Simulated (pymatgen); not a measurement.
# Fe₂GeO₄: X-ray and neutron lines compared

Fe₂GeO₄ in the cubic space group Fd3̄m, a = 8.413 Å. The two patterns below are simulations from the same structure, for Cu Kα radiation (1.5418 Å) and neutrons of 1 Å (without magnetic scattering). The axis Q = 4π sin θ/λ doesn’t depend on the wavelength, so lines of the same planes stand at the same place.

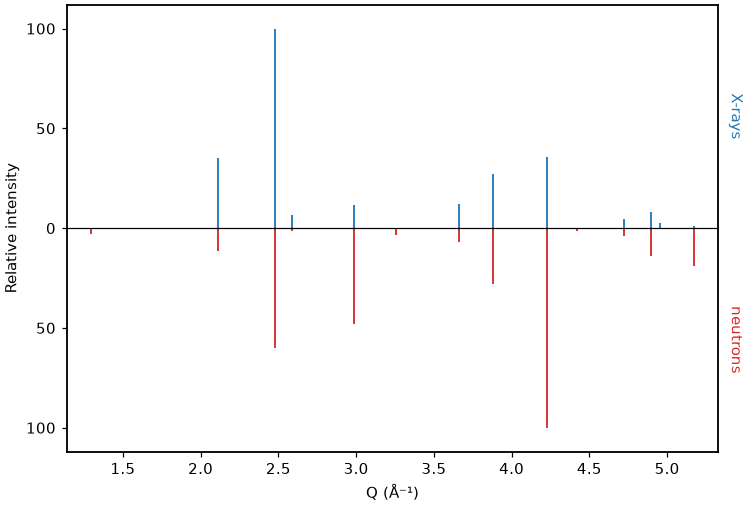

In the range that both cover, (311) (d = 2.537 Å) is the strongest line with X-rays and (440) (d = 1.487 Å) with neutrons. (440) goes from 36 % with X-rays to 100 % with neutrons. (311) goes from 100 % with X-rays to 60 % with neutrons. X-rays scatter from electrons, so Ge with 32 of them outweighs O with 8, and the atoms' scattering falls off towards high Q. Neutrons scatter from nuclei, without such a fall-off, and with scattering lengths that have nothing to do with the number of electrons: 8.2 fm for Ge, 9.4 fm for Fe and 5.8 fm for O. The X-ray pattern was computed with B factors of 1.0 to 1.3 Å², the neutron pattern with B factors of 0.6 to 0.9 Å². Both patterns are scaled to their strongest line in the range shown; lines under about 0.5 % are missing.

Measured cost of the runs behind these results (pymatgen, Fe2GeO4), all on 1 thread of Arm Neoverse V2, shared host:

| run | wall time |
| --- | --- |
| X-ray powder pattern | 1.3 s |
| neutron powder pattern | 1.3 s |
